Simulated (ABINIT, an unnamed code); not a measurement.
SiC (Moissanite), treated twice.

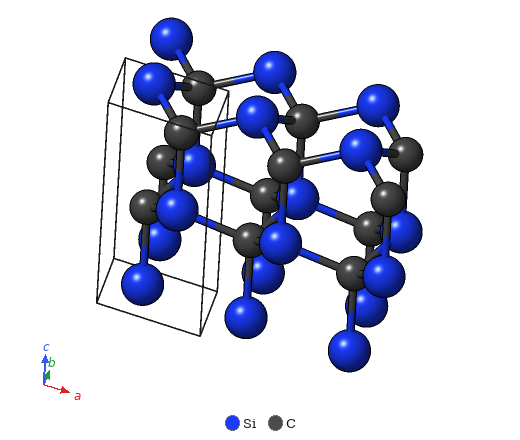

The structure (silicon blue, carbon dark grey). 3×2×1 cells are drawn. Some periodic images of atoms are drawn too.

```xyz
4
Lattice="3.0760 0.0000 0.0000 -1.5380 2.6639 0.0000 0.0000 0.0000 5.0480" Properties=species:S:1:pos:R:3 pbc="T T T"
Si    0.0000    1.7759    0.0000
Si    1.5380    0.8880    2.5240
C     0.0000    1.7759    1.9435
C     1.5380    0.8880    4.4675
```

The cell and positions come from the Crystallography Open Database and are kept as given unless a step says otherwise.

The first (ABINIT, G0W0 on LDA, norm-conserving files, 3×3×2 mesh, 58 bands, screening to 141.5 eV, Godby-Needs plasmon pole) moved the gap on the mesh from 2.22 eV to 2.81 eV.

Q: What gap does the second give (ABINIT, G0W0 on LDA, norm-conserving files, 3×3×2 mesh, 58 bands, screening to 141.5 eV, von der Linden-Horsch plasmon pole)?

2.75 eV, that is −0.07 eV from the first. These two treatments agree here; that need not hold for other pole counts or grids.

In the G0W0 run levels were corrected at 3 k points alone, so a gap called «on the mesh» is the least over those, and an edge elsewhere would be missed.

The 3×3×2 mesh is coarse for this cell, which bears on the long-range parts of exchange and screening.

Measured cost of this study's runs, whether or not they are used above (ABINIT, LDA, SiC, 4 atoms, cutoff 37 Ha), all on 1 thread of Arm Neoverse N1, shared host:

| run | k-mesh | bands | screening cutoff | frequencies | runs | wall time |
| --- | --- | --- | --- | --- | --- | --- |
| SCF | 6×6×4 | – | – | – | 1 | 33 s |
| states at fixed density | 3×3×2 | 143 | – | – | 1 | 1.8 min |
| screening | 3×3×2 | 58 | 5.2 Ha | plasmon pole | 1 | 16 s |
| G0W0 self-energy | 3×3×2 | 58 | 5.2 Ha | plasmon pole | 2 | 7.4 to 15 s each |

Each time is that of one step. Some steps read the files of earlier runs, which need not all be listed here.

[Paths, hosts, dates, memory and timing lines, banners, echoed tables and standing remarks are left out of the program output.]

[Logs are printed without paths, hosts, clocks, repeated set-up lines and the standing remarks that a program may print on its own settings, such as how far it seeks lower states.]

[Runs of the session that timed out or met a known fault of the program may be left out.]

[Hosts, paths, dates, database ids (printed as entryN), source tags and the programs' standing remarks are cut or masked in the printed files.]

[G0W0 gaps are taken among the corrected bands and points alone; a level outside them can change the order at an edge.]

[Where the unnamed code stands beside ABINIT at settings called matched, ABINIT's density can come from a denser mesh and the files from another edition; pairs whose starting gaps differed by over 0.03 eV were left out, so agreement reads better than it is.]
